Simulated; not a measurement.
# LuAs: lattice vibrations and screening

The task, for LuAs: relax the cell, relax to small forces and stress and get the zone-centre modes.

Method: DFT PBE, scalar-relativistic, plane waves, PAW.

### Step 1. The system as given

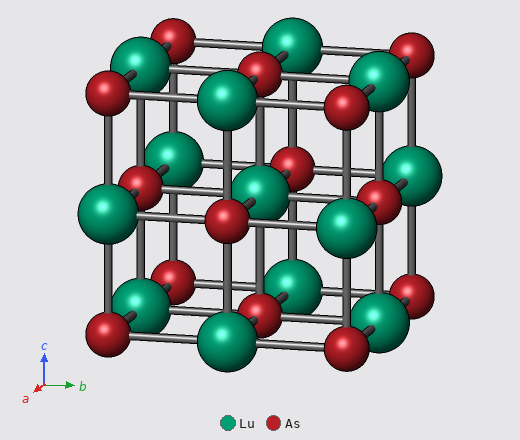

The starting structure, seen slightly off an axis (lutetium teal, arsenic red). Atoms on the faces are drawn again on the opposite ones. The cell drawn here is the conventional one.

Structure file:

```cif
data_structure
_symmetry_space_group_name_H-M 'Fm-3m'
_symmetry_Int_Tables_number 225
_cell_length_a 5.6764
_cell_length_b 5.6764
_cell_length_c 5.6764
_cell_angle_alpha 90.000
_cell_angle_beta 90.000
_cell_angle_gamma 90.000
_cell_volume 182.90
loop_
_atom_site_label
_atom_site_type_symbol
_atom_site_symmetry_multiplicity
_atom_site_Wyckoff_symbol
_atom_site_fract_x
_atom_site_fract_y
_atom_site_fract_z
_atom_site_occupancy
Lu1 Lu 4 b 0.50000 0.00000 0.00000 1
As1 As 4 a 0.00000 0.00000 0.00000 1
```

The structure comes from the Materials Project (structure only).

### Step 2. A first look at the start

The input, input.yaml:

```yaml
crystal:
  lattice:
    - [0.0, 2.838190747, 2.838190747]
    - [2.838190747, 0.0, 2.838190747]
    - [2.838190747, 2.838190747, 0.0]
  atoms:
    - { symbol: Lu, position: [0.5, 0.5, 0.5] }
    - { symbol: As, position: [0.0, 0.0, 0.0] }
basis:
  ecutwfc: 420
kpoints:
  mp_grid: { grid: [6, 6, 6] }
hamiltonian:
  xc: pbe
scf:
  occupations: { method: gaussian, width: 0.1 }
output:
  forces: true
  stress: true
  eigenvalues: true
```

Started as:

```
> dft run input.yaml --threads 1 --pin off --max-ram 2560MiB --backend cpu --events-out ev --progress --plain --runs-dir out
```

Output (excerpt; [...] marks lines left out):

```text
Warning: RAYON_NUM_THREADS=1 ignored (pool sized by the plan → 1); use --threads N
[...]
Pseudopotentials: kind: paw
Pseudopotential: Lu, paw, valence charge 25, recommended cutoff 420 eV (normal), Lu.paw
Pseudopotential: As, paw, valence charge 15, recommended cutoff 420 eV (normal), As.paw
Functional definition: PBE
[...]
Crystal: 2 atoms, lattice volume = 45.725 Å³
Basis set: ecut = 420 eV, 893 PW (Γ), exchange–correlation on 54×54×54 points (8 copies of the dense FFT grid, shifted against one another)
Bands: 24, of which v1, the nominal top of the filled ones, is band 20 counted from 1 (19 counted from 0)
Symmetry: 48 space group operations
Space group: Fm-3m (ITA 225), of the structure as read, at distance tolerance 3.6e-5 Å
k-points: 16 of 216
[...]
SCF iter   1: F=—  HF=-19591.426639 eV  |F-HF|=—  |Δ(HF+E_count)|=         —  Δρ=1.26e-3  dr2=1.32e-3  ethr=1.77e-3  ⟨swp⟩=5.2  Hψ=1804  notcnv=0
[...]
SCF iter   6: F=-19591.424185 eV  HF=-19591.424185 eV  |F-HF|=2.50e-9  |Δ(HF+E_count)|=   4.01e-7  Δρ=4.51e-6  dr2=5.64e-9  ethr=2.50e-10  ⟨swp⟩=8.2  Hψ=2330  notcnv=0
[...]
SCF converged after 6 iterations
Free energy (F): -19591.424185 eV
[...]
E sigma→0 (E₀):  -19591.423446 eV
Entropy (-TS):   -0.001478 eV (-0.739 meV/atom)
Fermi energy:    13.296767 eV
[...]
--- Forces (eV/Å), atoms counted from 1 ---
  atom   1  Lu     0.00000000     0.00000000     0.00000000
  atom   2  As    -0.00000000     0.00000000     0.00000000
[...]
--- Stress (GPa, compression-positive) ---
        1.042549      -0.000000      -0.000000
       -0.000000       1.042549      -0.000000
       -0.000000       0.000000       1.042549
  P = ⅓ Tr σ = 1.0425 GPa (10.425 kbar)
--- Band table (eV; the first three rows and the last of 16) ---
  k-point 0: bands = ["-42.5586", "-21.0143", "-21.0143", "-20.9983", "-20.9983", "-20.9983", "-13.2105", "-13.2105", "-13.2105", "1.9343", "8.6251", "8.6251", "8.6251", "8.6604", "8.7058", "8.7058", "8.7058", "14.1450", "14.1450", "14.1450", "15.0376", "15.0376", "15.0376", "15.9302"]
[...]
```

Run time: 1.8 s. Hardware: 1 thread of an x86-64 CPU, shared host; peak memory 0.37 GiB.

From the probe: pressure 1.0 GPa, largest force 0.00 eV/Å, gap on this mesh none (metal). The gap decides the next run's mesh: 12×12×12 points.

### Step 3. The relaxation

Changes to input.yaml since step 2:

```diff
@@ -11,3 +11,3 @@
 kpoints:
-  mp_grid: { grid: [6, 6, 6] }
+  mp_grid: { grid: [12, 12, 12] }
 hamiltonian:
@@ -20 +20,10 @@
   eigenvalues: true
+  write_density: true
+  write_potential: true
+  elf: true
+  volumetric_format: npy
+relax:
+  adjacent_minimum: "off"
+  f_tol: 0.005
+  max_steps: 80
+  cell: { stress_tol: 0.05 }
```

Started as:

```
> dft run input.yaml --threads 1 --pin off --max-ram 2560MiB --backend cpu --events-out ev --progress --plain --runs-dir out
```

Output (excerpt; [...] marks lines left out):

```text
Warning: RAYON_NUM_THREADS=1 ignored (pool sized by the plan → 1); use --threads N
[...]
Pseudopotentials: kind: paw
Pseudopotential: Lu, paw, valence charge 25, recommended cutoff 420 eV (normal), Lu.paw
Pseudopotential: As, paw, valence charge 15, recommended cutoff 420 eV (normal), As.paw
Functional definition: PBE
[...]
Crystal: 2 atoms, lattice volume = 45.725 Å³
Basis set: ecut = 420 eV, 893 PW (Γ), exchange–correlation on 54×54×54 points (8 copies of the dense FFT grid, shifted against one another)
Bands: 24, of which v1, the nominal top of the filled ones, is band 20 counted from 1 (19 counted from 0)
Symmetry: 48 space group operations
Space group: Fm-3m (ITA 225), of the structure as read, at distance tolerance 3.6e-5 Å
k-points: 72 of 1728
[...]
SCF iter   1: F=—  HF=-19591.434642 eV  |F-HF|=—  |Δ(HF+E_count)|=         —  Δρ=7.29e-4  dr2=3.19e-4  ethr=1.77e-3  ⟨swp⟩=5.3  Hψ=8292  notcnv=0
[...]
--- Forces (eV/Å), atoms counted from 1 ---
  atom   1  Lu     0.00000000    -0.00000000     0.00000000
  atom   2  As     0.00000000    -0.00000000     0.00000000
[...]
--- Stress (GPa, compression-positive) ---
       -0.012288       0.000000      -0.000000
       -0.000000      -0.012288      -0.000000
       -0.000000      -0.000000      -0.012288
  P = ⅓ Tr σ = -0.0123 GPa (-0.123 kbar)
--- Band table (eV; the first three rows and the last of 72) ---
[... band rows left out ...]
[...]
--- Relaxed structure (3 steps of the walk, 2 accepted, 1 SCFs on fresh bases) ---
  F+E_penalty+E_count = -19591.43384762 eV   max|allowed force component| = 4.234e-29 eV/Å   (the final SCF, on the basis selected at the relaxed cell)
  cell:  # Å, volume = 46.2069 Å³
    - [1.528611609868676e-34, 2.848124588880471, 2.848124588880471]
    - [2.848124588880471, 4.076297626316473e-34, 2.848124588880471]
    - [2.848124588880471, 2.848124588880471, -1.070028126908074e-33]
  atoms:
    - { symbol: Lu, position: [0.5, 0.5, 0.5] }
    - { symbol: As, position: [9.096708665379419e-47, -9.86816099035859e-47, -8.646694809141566e-47] }
```

Wall time 33 s (1 thread of an x86-64 CPU, shared host); peak memory 0.43 GiB.

The steps of the relaxation:

| step | E - E(step 1) (eV/cell) | largest force component (eV/Å) | pressure (GPa) | volume (Å³) |
| --- | --- | --- | --- | --- |
| 1 | 0.0000 | 0.0000 | 0.83 | 45.73 |
| 2 | 0.0005 | 0.0000 | -0.88 | 46.73 |
| 3 | -0.0011 | 0.0000 | -0.01 | 46.21 |
| 4 | -0.0012 | 0.0000 | -0.01 | 46.21 |

Step 1 is the start. Step 4 repeats the geometry before it on a plane-wave basis chosen anew for that cell, so its energy need not be comparable with the rows above. Step 2 was tried and not accepted.

Lengths and angles in the start's conventional setting:

|  | before | after | change |
| --- | --- | --- | --- |
| a (Å) | 5.676 | 5.696 | +0.4 % |
| b (Å) | 5.676 | 5.696 | +0.4 % |
| c (Å) | 5.676 | 5.696 | +0.4 % |
| volume (Å³/atom) | 22.86 | 23.10 | +1.1 % |
| shortest distance (Å) | 2.838 | 2.848 | +0.4 % |
| space group (0.01 Å) | Fm-3m | Fm-3m | same |

The run keeps the 48 symmetry operations of the start, so it could not have lowered the symmetry.

Axes a, b and c in the maps are those of this run's conventional cell (a, b, c = 5.696, 5.696, 5.696 Å).

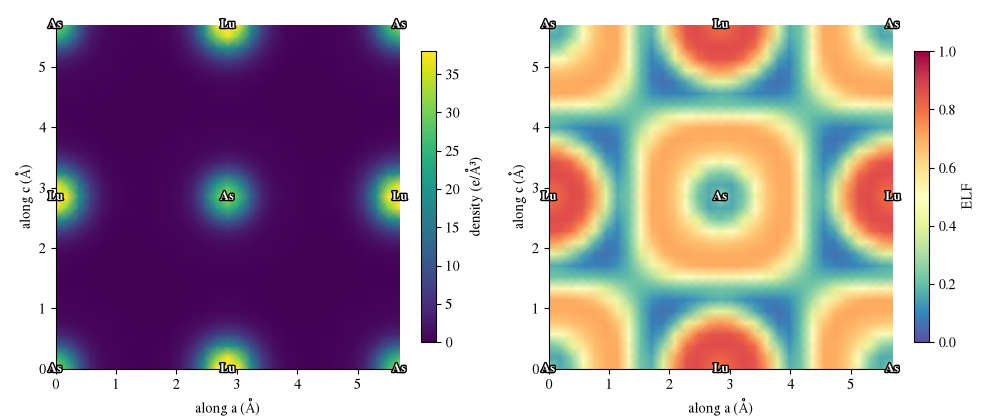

Density (left) and ELF (right) in a lattice plane of the grid's cell (edges 5.70 and 5.70 Å, at 0.000 of the third edge), which holds Lu and As. Only atoms in the plane are labelled; the density scale stops at 37.98 e/Å³. Both are smooth fields of the valence electrons: close to the nuclei they are not physical.

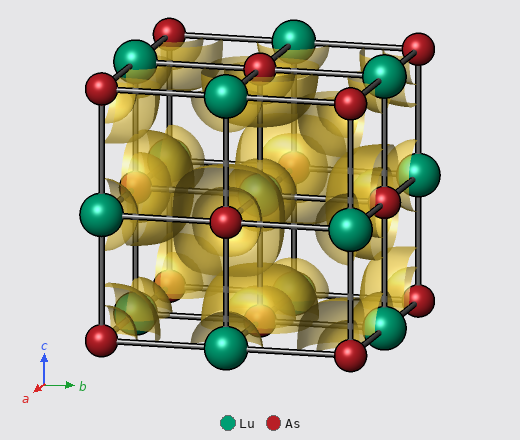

Surface of ELF = 0.65, drawn in one cell.

The highest ELF values outside the cores: 0.71 beside As, off the lines to its neighbours, 1.2 Å from As.

### Step 4. A stricter relaxation, with the smearing for a metal

Response functions are second derivatives at a minimum, so forces and stress are first brought close to zero on the mesh and occupations that the response runs use.

The input, input.yaml:

```yaml
crystal:
  lattice:
    - [0.0, 2.8481245889, 2.8481245889]
    - [2.8481245889, 0.0, 2.8481245889]
    - [2.8481245889, 2.8481245889, 0.0]
  atoms:
    - { symbol: Lu, position: [0.5, 0.5, 0.5] }
    - { symbol: As, position: [0.0, 0.0, 0.0] }
basis:
  ecutwfc: 420
kpoints:
  mp_grid: { grid: [12, 12, 12] }
hamiltonian:
  xc: pbe
scf:
  occupations: { method: fermi_dirac, width: 0.15 }
output:
  forces: true
  stress: true
  eigenvalues: true
relax:
  adjacent_minimum: "off"
  f_tol: 0.001
  max_steps: 60
  cell: { stress_tol: 0.01 }
```

Started as:

```
> dft run input.yaml --threads 1 --pin off --max-ram 2560MiB --backend cpu --events-out ev --progress --plain --runs-dir out
```

Output (excerpt; [...] marks lines left out):

```text
Warning: RAYON_NUM_THREADS=1 ignored (pool sized by the plan → 1); use --threads N
band count auto-derived: 25 (N_el = 40.0; filled up to band 20; 24 by the electrons, moments and atoms)
[...]
Pseudopotentials: kind: paw
Pseudopotential: Lu, paw, valence charge 25, recommended cutoff 420 eV (normal), Lu.paw
Pseudopotential: As, paw, valence charge 15, recommended cutoff 420 eV (normal), As.paw
Functional definition: PBE
[...]
Crystal: 2 atoms, lattice volume = 46.207 Å³
Basis set: ecut = 420 eV, 893 PW (Γ), exchange–correlation on 54×54×54 points (8 copies of the dense FFT grid, shifted against one another)
Bands: 25, of which v1, the nominal top of the filled ones, is band 20 counted from 1 (19 counted from 0)
Symmetry: 48 space group operations
Space group: Fm-3m (ITA 225), of the structure as read, at distance tolerance 3.6e-5 Å
k-points: 72 of 1728
[...]
E sigma→0 (E₀):  -19591.432537 eV
Entropy (-TS):   -0.018302 eV (-9.151 meV/atom)
Fermi energy:    13.356311 eV
[...]
--- Forces (eV/Å), atoms counted from 1 ---
  atom   1  Lu     0.00000000     0.00000000     0.00000000
  atom   2  As     0.00000000    -0.00000000     0.00000000
[...]
--- Stress (GPa, compression-positive) ---
       -0.006137      -0.000000      -0.000000
       -0.000000      -0.006137      -0.000000
       -0.000000      -0.000000      -0.006137
  P = ⅓ Tr σ = -0.0061 GPa (-0.061 kbar)
--- Band table (eV; the first three rows and the last of 72) ---
[... band rows left out ...]
[...]
--- Relaxed structure (1 steps of the walk, 1 accepted, 1 SCFs on fresh bases) ---
  F+E_penalty+E_count = -19591.44168778 eV   max|allowed force component| = 7.652e-29 eV/Å   (the final SCF, on the basis selected at the relaxed cell)
  cell:  # Å, volume = 46.2069 Å³
    - [0.0, 2.8481245889, 2.8481245889]
    - [2.8481245889, 0.0, 2.8481245889]
    - [2.8481245889, 2.8481245889, 0.0]
  atoms:
    - { symbol: Lu, position: [0.5, 0.5, 0.5] }
    - { symbol: As, position: [0.0, 0.0, 0.0] }
```

Run time: 15 s. Hardware: 1 thread of an x86-64 CPU, shared host; peak memory 0.45 GiB.

Step by step:

```csv
step,energy from step 1 (eV/cell),largest force component (eV/Å),pressure (GPa),volume (Å³)
1,0.0000,0.0000,-0.01,46.21
2,0.0000,0.0000,-0.01,46.21
```

Step 1 is the start. Step 2 repeats the geometry before it on a plane-wave basis chosen anew for that cell, so its energy need not be comparable with the rows above.

Lengths and angles in the start's conventional setting:

|  | before | after | change |
| --- | --- | --- | --- |
| a (Å) | 5.696 | 5.696 | 0.0 % |
| b (Å) | 5.696 | 5.696 | 0.0 % |
| c (Å) | 5.696 | 5.696 | 0.0 % |
| volume (Å³/atom) | 23.10 | 23.10 | 0.0 % |
| shortest distance (Å) | 2.848 | 2.848 | 0.0 % |
| space group (0.01 Å) | Fm-3m | Fm-3m | same |

Forces and stress were held to the start's 48 operations: a distortion of lower symmetry was not tested.

### Step 5. Zone-centre modes

Changes to input.yaml since step 4:

```diff
@@ -17,9 +17,5 @@
 output:
-  forces: true
-  stress: true
   eigenvalues: true
-relax:
-  adjacent_minimum: "off"
-  f_tol: 0.001
-  max_steps: 60
-  cell: { stress_tol: 0.01 }
+phonons:
+  method: dfpt
+  eigenvectors: true
```

Started as:

```
> dft run input.yaml --threads 1 --pin off --max-ram 2560MiB --backend cpu --events-out ev --progress --plain --runs-dir out
```

Output (excerpt; [...] marks lines left out):

```text
Warning: RAYON_NUM_THREADS=1 ignored (pool sized by the plan → 1); use --threads N
band count auto-derived: 25 (N_el = 40.0; filled up to band 20; 24 by the electrons, moments and atoms)
[...]
Pseudopotentials: kind: paw
Pseudopotential: Lu, paw, valence charge 25, recommended cutoff 420 eV (normal), Lu.paw
Pseudopotential: As, paw, valence charge 15, recommended cutoff 420 eV (normal), As.paw
Functional definition: PBE
[...]
Crystal: 2 atoms, lattice volume = 46.207 Å³
Basis set: ecut = 420 eV, 893 PW (Γ), exchange–correlation on 54×54×54 points (8 copies of the dense FFT grid, shifted against one another)
Bands: 25, of which v1, the nominal top of the filled ones, is band 20 counted from 1 (19 counted from 0)
Symmetry: 48 space group operations
k-points: 163 of 1728 (irreducible under 8 space group operations, time reversal used)
[...]
SCF converged after 10 iterations
Free energy (F): -19591.441688 eV
[...]
E sigma→0 (E₀):  -19591.432537 eV
Entropy (-TS):   -0.018302 eV (-9.151 meV/atom)
Fermi energy:    13.356311 eV
[...]
--- Band table (eV; the first three rows and the last of 163) ---
[... band rows left out ...]
[...]
--- Phonons (Γ-DFPT): 2 representative perturbations + reference, on 163 of 1728 k-points (Σ response iterations 6) ---
  k mesh reduced under 8 symmetry operations, with k and −k counted as one. Each operation leaves every solved perturbation unchanged. A smaller set is not used because it would not reduce the number of displacements times k-points to solve
  ASR residual: 1.930e-4 → 0.000e0 eV/Å²; symmetrization residual: 2.745e-7 eV/Å²
  ASR residual per site (eV/Å²): 1.93e-4 4.18e-6
  Γ frequencies (cm⁻¹): 0.00 0.00 0.00 164.01 164.01 164.01
  non-analytic LO–TO correction: not included (Born effective charges unavailable; polar crystals: no LO–TO splitting at Γ)
```

It took 63 s on 1 thread of an x86-64 CPU, shared host; peak memory 0.88 GiB.

The optical modes at Γ, the three translations left out (i: imaginary):

| cm⁻¹ | meV | modes |
| --- | --- | --- |
| 164 | 20.3 | 3 |

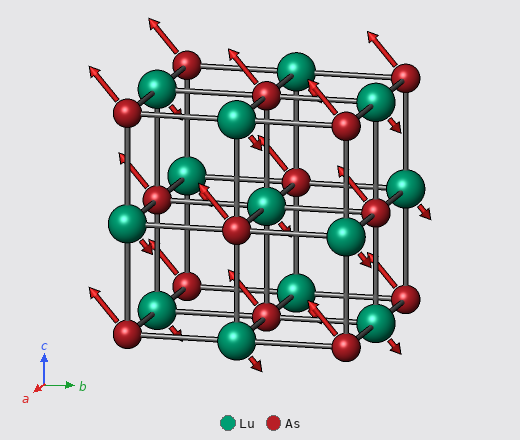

Displacements in the lowest optical mode (164 cm⁻¹), as red arrows in proportion to each atom's move. It is one member of a degenerate level, so its direction within the level is arbitrary.

### Step 6. Results

| quantity | value |
| --- | --- |
| relaxed cell (conventional) | a = 5.696 Å, b = 5.696 Å, c = 5.696 Å, α = 90.00°, β = 90.00°, γ = 90.00° |
| space group (0.01 Å) | Fm-3m (No. 225) |
| volume | 23.10 Å³/atom |
| optical modes at Γ | 164 cm⁻¹ |

What this shows: Relaxation raised the volume by 1.1 %. All optical modes at Γ are real, so no distortion that keeps the cell lowers the energy to second order; that says nothing of other wave vectors. The runs treat Lu without spin-orbit coupling. In a metal such response values depend on mesh and smearing, which were not converged here.
